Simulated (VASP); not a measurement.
# Which native defect does ZrSi2 form most easily?, part 3 of 7

Aim: formation energies of the vacancies and antisites of ZrSi2, in the two limits of its composition. The start is a cell from a database of measured crystal structures.

VASP 6.6.1, plane waves and PAW; the level of theory is named at each step.

So far. Step 2 (The host at zero pressure): The run ended after 7 ionic steps, 0.026 eV below its first step, once forces and stress met EDIFFG = -0.02. Step 3 (The supercell without the defect): The host is treated as a metal, as its relaxation found a gap under 0.3 eV or none, and only the neutral defect is run.

The database entry behind the starting cell differs from later determinations by our own check (a about 0.3 % long), so it need not match the best structure at ambient conditions.

## Step 4: Reference Si

This step: PBEsol; plane waves and PAW (Si) (VASP 6.6.1).

System of this step: Si. Symmetry: Fd-3m, No. 227, cubic system. The conventional cell has a = 5.430 Å, b = 5.430 Å, c = 5.430 Å, α = 90.00°, β = 90.00°, γ = 90.00°. Si has 4 Si at 2.35 Å nearest.

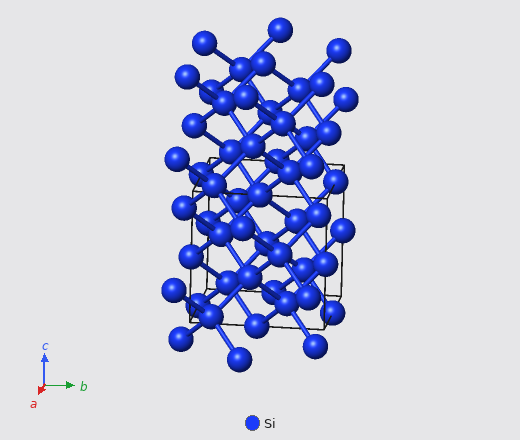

The cell of this step (silicon blue). 2×1×2 conventional cells are drawn. Some periodic images of atoms are drawn too.

The reference for Si is its crystal, relaxed at the cutoff of the large cell.

Contents of INCAR:

```
SYSTEM = Si
PREC = Normal
ENCUT = 300
EDIFF = 1E-05
NELM = 120
ISMEAR = 0
SIGMA = 0.1
LREAL = Auto
ALGO = Fast
GGA = PS
NBANDS = 10
LORBIT = 11
LWAVE = .FALSE.
LCHARG = .FALSE.
KPAR = 8
IBRION = 2
NSW = 25
ISIF = 3
EDIFFG = -0.02
POTIM = 0.4
```

Contents of POSCAR:

```
Si
1.0
    0.0000000000      2.7150000000      2.7150000000
    2.7150000000      0.0000000000      2.7150000000
    2.7150000000      2.7150000000      0.0000000000
Si
2
Direct
    0.0000000000      0.0000000000      0.0000000000
    0.2500000000      0.2500000000      0.2500000000
```

Contents of KPOINTS:

```
Automatic mesh
0
Gamma
9 9 9
0 0 0
```

PAW data sets: Si (PBE family, release 64).

Run with:

```bash
> mpirun -np 8 vasp_std
```

What it wrote:

```text
[banner, memory and clock lines left out]
running    8 mpi-ranks, on    1 nodes
 distrk:  each k-point on    1 cores,    8 groups
 distr:  one band on    1 cores,    1 groups

 POSCAR found type information on POSCAR Si
 POSCAR found :  1 types and       2 ions
 [... a notice as in an earlier step ...]

|                                                                             |
|               ----> ADVICE to this user running VASP <----                  |
|                                                                             |
|     You have a (more or less) 'small supercell' and for smaller cells       |
|     it is recommended to use the reciprocal-space projection scheme!        |
|     The real-space optimization is not efficient for small cells and it     |
|     is also less accurate ...                                               |
|     Therefore, set LREAL=.FALSE. in the INCAR file.                         |
|                                                                             |

 [... a notice as in an earlier step ...]

 LDA part: xc-table for (Slater+PW92), standard interpolation
 POSCAR, INCAR and KPOINTS ok, starting setup
 FFT: planning ... GRIDC
 FFT: planning ... GRID_SOFT
 FFT: planning ... GRID
 WAVECAR not read
 entering main loop
       N       E                     dE             d eps       ncg     rms          rms(c)
DAV:   1     0.534401980740E+00    0.53440E+00   -0.24565E+03   700   0.402E+02
DAV:   2    -0.114087576510E+02   -0.11943E+02   -0.11438E+02  1014   0.685E+01
DAV:   3    -0.117110074454E+02   -0.30225E+00   -0.30149E+00   882   0.951E+00
DAV:   4    -0.117129392583E+02   -0.19318E-02   -0.19316E-02   880   0.913E-01
DAV:   5    -0.117129508696E+02   -0.11611E-04   -0.11611E-04   868   0.619E-02    0.506E+00
RMM:   6    -0.115588398628E+02    0.15411E+00   -0.47898E-02   700   0.111E+00    0.304E+00
RMM:   7    -0.114885838076E+02    0.70256E-01   -0.98512E-02   704   0.169E+00    0.202E-01
RMM:   8    -0.114893187723E+02   -0.73496E-03   -0.56427E-03   700   0.513E-01    0.825E-02
RMM:   9    -0.114894276220E+02   -0.10885E-03   -0.91848E-04   700   0.202E-01    0.844E-02
RMM:  10    -0.114894608995E+02   -0.33277E-04   -0.18375E-04   700   0.970E-02    0.174E-02
RMM:  11    -0.114894630764E+02   -0.21769E-05   -0.42016E-05   627   0.469E-02
   1 F= -.11489463E+02 E0= -.11489462E+02  d E =-.114895E+02
 curvature:   0.00 expect dE= 0.000E+00 dE for cont linesearch  0.000E+00
 trial: gam= 0.00000 g(F)=  0.330E-45 g(S)=  0.540E-04 ort = 0.000E+00 (trialstep = 0.100E+01)
 search vector abs. value=  0.540E-04
 reached required accuracy - stopping structural energy minimisation
```

Wall time 0.8 s (8 MPI ranks of AMD EPYC 9R45, shared host); peak memory 0.64 GiB.

From OUTCAR (step 4):

```text
  LATTYP: Found a face centered cubic cell.
 ALAT       =     5.4300000000

 Subroutine GETGRP returns: Found 48 space group operations
 (whereof 24 operations were pure point group operations)

The static configuration has the point symmetry T_d .
 The point group associated with its full space group is O_h .

 Found     35 irreducible k-points:

   k-points           NKPTS =     35   k-points in BZ     NKDIM =     35   number of bands    NBANDS=     10

   dimension x,y,z NGX =    16 NGY =   16 NGZ =   16
   dimension x,y,z NGXF=    32 NGYF=   32 NGZF=   32

   ENCUT  =  300.0 eV  22.05 Ry    4.70 a.u.   5.42  5.42  5.42*2*pi/ulx,y,z

   NELECT =       8.0000    total number of electrons

 E-fermi :   6.0239

 k-point     1 :       0.0000    0.0000    0.0000
  band No.  band energies     occupation
      1      -6.1988      2.00000
      2       5.7981      1.99860
      3       5.7981      1.99859
      4       5.7981      1.99859
      5       8.3173      0.00000
      6       8.3173      0.00000
      7       8.3173      0.00000
      8       9.1245      0.00000
      9      13.5132      0.00000
    ...

 k-point     2 :       0.1111    0.0000    0.0000
  band No.  band energies     occupation
      1      -6.0367      2.00000
      2       4.4387      2.00000
      3       5.5554      2.00000
      4       5.5554      2.00000
      5       8.2893      0.00000
      6       8.6694      0.00000
      7       8.6694      0.00000
      8      10.2328      0.00000
      9      13.0676      0.00000
    ...

  Total        0.0305496      0.0305496      0.0305496     -0.0000000      0.0000000     -0.0000000
  in kB        1.2228606      1.2228606      1.2228606     -0.0000000      0.0000000     -0.0000000
  external PRESSURE =       1.2228606 kB  Pullay stress =       0.0000000 kB

  energy-cutoff  :      300.00
  volume of cell :       40.03
      direct lattice vectors                 reciprocal lattice vectors
     0.000000000  2.715000000  2.715000000    -0.184162063  0.184162063  0.184162063
     2.715000000  0.000000000  2.715000000     0.184162063 -0.184162063  0.184162063
     2.715000000  2.715000000  0.000000000     0.184162063  0.184162063 -0.184162063

 POSITION                                       TOTAL-FORCE (eV/Angst)
 -----------------------------------------------------------------------------------
      0.00000      0.00000      0.00000        -0.000000     -0.000000     -0.000000
      1.35750      1.35750      1.35750         0.000000      0.000000      0.000000
 -----------------------------------------------------------------------------------
    total drift:                                0.000000      0.000000      0.000000

  FREE ENERGIE OF THE ION-ELECTRON SYSTEM (eV)
  ---------------------------------------------------
  free  energy   TOTEN  =       -11.4894630764 eV

  energy  without entropy=      -11.4894601698  energy(sigma->0) =      -11.48946162

 total charge
# of ion       s       p       d       tot
------------------------------------------
    1        0.753   0.942   0.000   1.695
    2        0.753   0.942   0.000   1.695
--------------------------------------------------
tot          1.506   1.884   0.000   3.390

[... 1 part as in an earlier step ...]

[... 7 further parts left out ...]
```

CONTCAR:

```
Si
   1.00000000000000
     0.0000000000000000    2.7149999999999999    2.7149999999999999
     2.7149999999999999    0.0000000000000000    2.7149999999999999
     2.7149999999999999    2.7149999999999999    0.0000000000000000
  Si
     2
Direct
     0.0000000000000000    0.0000000000000000    0.0000000000000000
     0.2500000000000000    0.2500000000000000    0.2500000000000000
```

The gap is read on the k-mesh alone, so it is an upper bound where the band edges lie off the mesh. The run keeps the 48 symmetry operations of its start, so it cannot find a distortion of lower symmetry.

Little changed from the start: no atom moved by 0.005 Å and no cell edge by 0.1 %.

This step gave:

* electronic cycles: 11
* electrons: 8
* free energy (TOTEN): -11.49 eV
* Fermi energy: 6.024 eV
* metallic: no
* gap on the k-mesh: 0.4654 eV
* least direct gap on the k-mesh: 2.519 eV

The start already met the threshold, so nothing moved.

Energy at zero smearing: -11.48946 eV.

## Step 5: Reference Zr

This step: PBEsol; plane waves and PAW (Zr_sv) (VASP 6.6.1).

System of this step: Zr. Symmetry: P6_3/mmc, No. 194, hexagonal system. Conventional cell: a = 3.230 Å, b = 3.230 Å, c = 5.145 Å, α = 90.00°, β = 90.00°, γ = 120.00°. Zr has 12 Zr at 3.18 to 3.23 Å nearest.

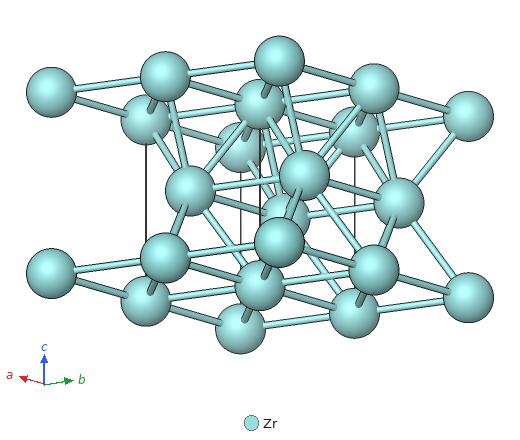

The cell of this step (zirconium light teal). 2×2×1 cells are drawn. Some periodic images of atoms are drawn too.

The reference for Zr is its crystal, relaxed at the cutoff of the large cell.

Changes to INCAR since step 4:

```diff
@@ -1,2 +1,2 @@
-SYSTEM = Si
+SYSTEM = Zr
 PREC = Normal
@@ -5,3 +5,3 @@
 NELM = 120
-ISMEAR = 0
+ISMEAR = 1
 SIGMA = 0.1
@@ -10,3 +10,4 @@
 GGA = PS
-NBANDS = 10
+NBANDS = 18
+LASPH = .TRUE.
 LORBIT = 11
```

Contents of POSCAR:

```
Zr
1.0
    3.2300000000      0.0000000000      0.0000000000
   -1.6150000000      2.7972620542      0.0000000000
    0.0000000000      0.0000000000      5.1453900000
Zr
2
Direct
    0.0000000000      0.0000000000      0.0000000000
    0.3333333333      0.6666666667      0.5000000000
```

Contents of KPOINTS:

```
Automatic mesh
0
Gamma
9 9 5
0 0 0
```

PAW data sets: Zr_sv (PBE family, release 64).

Run with:

```bash
> mpirun -np 8 vasp_std
```

What it wrote:

```text
[banner, memory and clock lines left out]
running    8 mpi-ranks, on    1 nodes
 distrk:  each k-point on    1 cores,    8 groups
 distr:  one band on    1 cores,    1 groups

 POSCAR found type information on POSCAR Zr
 POSCAR found :  1 types and       2 ions
 [... a notice as in an earlier step ...]

 [... a notice as in an earlier step ...]

 [... a notice as in an earlier step ...]

 LDA part: xc-table for (Slater+PW92), standard interpolation
 POSCAR, INCAR and KPOINTS ok, starting setup
 FFT: planning ... GRIDC
 FFT: planning ... GRID_SOFT
 FFT: planning ... GRID
 WAVECAR not read
 entering main loop
       N       E                     dE             d eps       ncg     rms          rms(c)
DAV:   1     0.148383710588E+03    0.14838E+03   -0.10191E+04  1296   0.904E+02
DAV:   2    -0.941560808402E+01   -0.15780E+03   -0.15542E+03  1610   0.298E+02
DAV:   3    -0.188217797447E+02   -0.94062E+01   -0.93584E+01  2234   0.519E+01
DAV:   4    -0.189914316559E+02   -0.16965E+00   -0.16949E+00  1594   0.695E+00
DAV:   5    -0.189954957415E+02   -0.40641E-02   -0.40626E-02  1804   0.757E-01    0.150E+01
RMM:   6    -0.182833869918E+02    0.71211E+00   -0.91789E-01  1323   0.679E+00    0.614E+00
RMM:   7    -0.181208768979E+02    0.16251E+00   -0.90746E-01  1347   0.551E+00    0.115E+00
RMM:   8    -0.181309423357E+02   -0.10065E-01   -0.11210E-01  1507   0.236E+00    0.702E-01
RMM:   9    -0.181340269624E+02   -0.30846E-02   -0.40526E-02  1623   0.114E+00    0.382E-01
RMM:  10    -0.181330608617E+02    0.96610E-03   -0.10167E-02  1416   0.838E-01    0.131E-01
RMM:  11    -0.181332297575E+02   -0.16890E-03   -0.30017E-03  1679   0.297E-01    0.308E-02
RMM:  12    -0.181333183890E+02   -0.88631E-04   -0.91549E-04  1737   0.136E-01    0.204E-02
RMM:  13    -0.181333509016E+02   -0.32513E-04   -0.29643E-04  1576   0.844E-02    0.709E-03
RMM:  14    -0.181333666045E+02   -0.15703E-04   -0.14830E-04  1409   0.549E-02    0.162E-03
RMM:  15    -0.181333716808E+02   -0.50763E-05   -0.59986E-05  1154   0.370E-02
   1 F= -.18133372E+02 E0= -.18132844E+02  d E =-.181334E+02
 curvature:   0.00 expect dE= 0.000E+00 dE for cont linesearch  0.000E+00
 trial: gam= 0.00000 g(F)=  0.239E-46 g(S)=  0.644E-01 ort = 0.000E+00 (trialstep = 0.100E+01)
 search vector abs. value=  0.644E-01
 bond charge predicted
       N       E                     dE             d eps       ncg     rms          rms(c)
DAV:   1    -0.189246970351E+02   -0.79133E+00   -0.25177E+01  1530   0.463E+01    0.927E+00
RMM:   2    -0.182004703528E+02    0.72423E+00   -0.16123E+00  1403   0.112E+01    0.237E+00
RMM:   3    -0.181019614129E+02    0.98509E-01   -0.93357E-01  1450   0.649E+00    0.185E+00
RMM:   4    -0.181368000903E+02   -0.34839E-01   -0.19341E-01  1671   0.212E+00    0.210E-01
RMM:   5    -0.181453362083E+02   -0.85361E-02   -0.60702E-02  1696   0.127E+00    0.386E-01
RMM:   6    -0.181490245943E+02   -0.36884E-02   -0.15474E-02  1639   0.775E-01    0.178E-01
RMM:   7    -0.181493535315E+02   -0.32894E-03   -0.79775E-03  1715   0.513E-01    0.769E-02
RMM:   8    -0.181496425435E+02   -0.28901E-03   -0.26558E-03  1817   0.223E-01    0.801E-02
RMM:   9    -0.181497315133E+02   -0.88970E-04   -0.81357E-04  1753   0.132E-01    0.847E-02
RMM:  10    -0.181497461999E+02   -0.14687E-04   -0.43111E-04  1575   0.152E-01    0.204E-02
RMM:  11    -0.181497740379E+02   -0.27838E-04   -0.24357E-04  1480   0.770E-02    0.107E-02
RMM:  12    -0.181497865727E+02   -0.12535E-04   -0.95283E-05  1275   0.477E-02    0.299E-03
RMM:  13    -0.181497937486E+02   -0.71759E-05   -0.59719E-05  1020   0.367E-02
   2 F= -.18149794E+02 E0= -.18149420E+02  d E =-.164221E-01
[...]
3 F= -.18155356E+02 E0= -.18154760E+02  d E =-.219843E-01
[...]
4 F= -.18155348E+02 E0= -.18154757E+02  d E =-.219762E-01
[...]
5 F= -.18155321E+02 E0= -.18154736E+02  d E =-.219489E-01
[...]
6 F= -.18155970E+02 E0= -.18155456E+02  d E =-.649355E-03
[...]
7 F= -.18156193E+02 E0= -.18155794E+02  d E =-.872198E-03
[...]
8 F= -.18156210E+02 E0= -.18155806E+02  d E =-.172371E-04
 trial-energy change:   -0.000017  1 .order    0.000031   -0.000153    0.000215
 step:   0.6915(harm=  0.4773)  dis= 0.00000  next Energy=   -18.156250 (dE=-0.568E-04)
 bond charge predicted
       N       E                     dE             d eps       ncg     rms          rms(c)
DAV:   1    -0.181566285651E+02   -0.42002E-03   -0.10588E-02  1642   0.937E-01    0.190E-01
RMM:   2    -0.181562737339E+02    0.35483E-03   -0.79303E-04  1390   0.251E-01    0.569E-02
RMM:   3    -0.181562127581E+02    0.60976E-04   -0.47725E-04  1429   0.153E-01    0.432E-02
RMM:   4    -0.181562345084E+02   -0.21750E-04   -0.11720E-04  1224   0.533E-02    0.125E-02
RMM:   5    -0.181562379865E+02   -0.34780E-05   -0.40312E-05  1046   0.374E-02
   9 F= -.18156238E+02 E0= -.18155835E+02  d E =-.452515E-04
 curvature:  -0.22 expect dE=-0.870E-06 dE for cont linesearch -0.285E-08
 trial: gam= 0.01284 g(F)=  0.210E-48 g(S)=  0.398E-05 ort =-0.133E-05 (trialstep = 0.105E+01)
 search vector abs. value=  0.397E-05
 reached required accuracy - stopping structural energy minimisation
```

Run time: 7 s. Hardware: 8 MPI ranks; peak memory 0.78 GiB; 53 s of CPU time.

Parts of OUTCAR (step 5):

```text
   k-points           NKPTS =     36   k-points in BZ     NKDIM =     36   number of bands    NBANDS=     18

   ENCUT  =  300.0 eV  22.05 Ry    4.70 a.u.   4.56  4.56  7.27*2*pi/ulx,y,z

   NELECT =      24.0000    total number of electrons

 E-fermi :   9.3574

 k-point     1 :       0.0000    0.0000    0.0000
  band No.  band energies     occupation
    ...
      6     -16.7972      2.00000
      7     -16.7757      2.00000
      8     -16.7757      2.00000
      9       3.6412      2.00000
     10       6.1965      2.00000
     11      10.2304     -0.00000
     12      10.2304     -0.00000
     13      10.2366     -0.00000
     14      10.5771     -0.00000
     15      10.9312     -0.00000
    ...

  Total        0.0063077      0.0063077     -0.0112604      0.0000000     -0.0000000      0.0000000
  in kB        0.2263494      0.2263494     -0.4040743      0.0000000     -0.0000000      0.0000000
  external PRESSURE =       0.0162081 kB  Pullay stress =       0.0000000 kB

 POSITION                                       TOTAL-FORCE (eV/Angst)
 -----------------------------------------------------------------------------------
     -0.00000     -0.00000      0.00000         0.000000      0.000000     -0.000000
     -0.00000      1.83090      2.56325        -0.000000     -0.000000      0.000000
 -----------------------------------------------------------------------------------
    total drift:                                0.000000     -0.000000     -0.000000

  FREE ENERGIE OF THE ION-ELECTRON SYSTEM (eV)
  ---------------------------------------------------
  free  energy   TOTEN  =       -18.1562379865 eV

  energy  without entropy=      -18.1550280910  energy(sigma->0) =      -18.15583469

[... 1 part as in an earlier step ...]

[... 15 further parts left out ...]
```

The run keeps the 24 symmetry operations of its start, so it cannot find a distortion of lower symmetry.

Relaxation path:

| step | energy less that of the first step (eV) | largest force (eV/Å) | pressure (GPa) | volume (Å³) |
| --- | --- | --- | --- | --- |
| 1 | 0.0000 | 0.0000 | -3.60 | 46.49 |
| 2 | -0.0164 | 0.0000 | 2.06 | 43.73 |
| 3 | -0.0220 | 0.0000 | -0.02 | 44.63 |
| 4 | -0.0220 | 0.0000 | 0.03 | 44.59 |
| 5 | -0.0219 | 0.0000 | 0.12 | 44.55 |
| 6 | -0.0226 | 0.0000 | 0.20 | 44.56 |
| 7 | -0.0228 | 0.0000 | 0.17 | 44.56 |
| 8 | -0.0228 | 0.0000 | -0.24 | 44.70 |
| 9 | -0.0229 | 0.0000 | 0.00 | 44.65 |

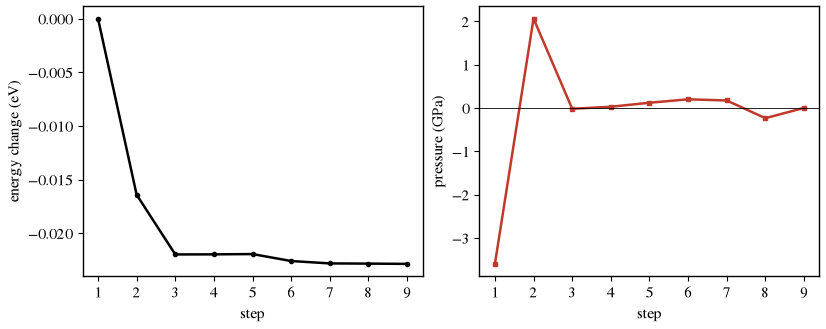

Energy and pressure along the relaxation.

| conventional cell, symmetrised | before | after | change |
| --- | --- | --- | --- |
| a (Å) | 3.230 | 3.171 | -1.8 % |
| b (Å) | 3.230 | 3.171 | -1.8 % |
| c (Å) | 5.145 | 5.127 | -0.4 % |
| volume (Å³/atom) | 23.24 | 22.32 | -4.0 % |

Final coordinates:

```cif
data_structure
_symmetry_space_group_name_H-M 'P 1'
_symmetry_Int_Tables_number 1
_cell_length_a 3.1712
_cell_length_b 3.1712
_cell_length_c 5.1265
_cell_angle_alpha 90.000
_cell_angle_beta 90.000
_cell_angle_gamma 120.000
_cell_volume 44.65
loop_
_atom_site_label
_atom_site_type_symbol
_atom_site_fract_x
_atom_site_fract_y
_atom_site_fract_z
_atom_site_occupancy
Zr1 Zr 0.00000 0.00000 0.00000 1
Zr2 Zr 0.33333 0.66667 0.50000 1
```

This step gave:

| Quantity | Value |
| --- | --- |
| electronic cycles | 69 |
| electrons | 24 |
| free energy (TOTEN) | -18.16 eV |
| energy at zero smearing | -18.16 eV |
| Fermi energy | 9.357 eV |
| metallic | yes |

The run ended after 9 ionic steps, 0.023 eV below its first step, once forces and stress met EDIFFG = -0.02.

Energy at zero smearing: -18.15583 eV.

(Continued in part 4 of 7.)

[Lines on the potential files, build, host, timing and source positions are cut from VASP's logs without a mark.]

[Logs are printed without paths, hosts, clocks, repeated set-up lines and the standing remarks that a program may print on its own settings, such as how far it seeks lower states.]

[Hosts, paths, dates, database ids (printed as entryN), source tags and the programs' standing remarks are cut or masked in the printed files.]

[Runs that stopped without an error message from VASP are left out.]

[In band tables of VASP the shares of atoms and orbitals are scaled to a sum of 1 inside the atoms' spheres.]
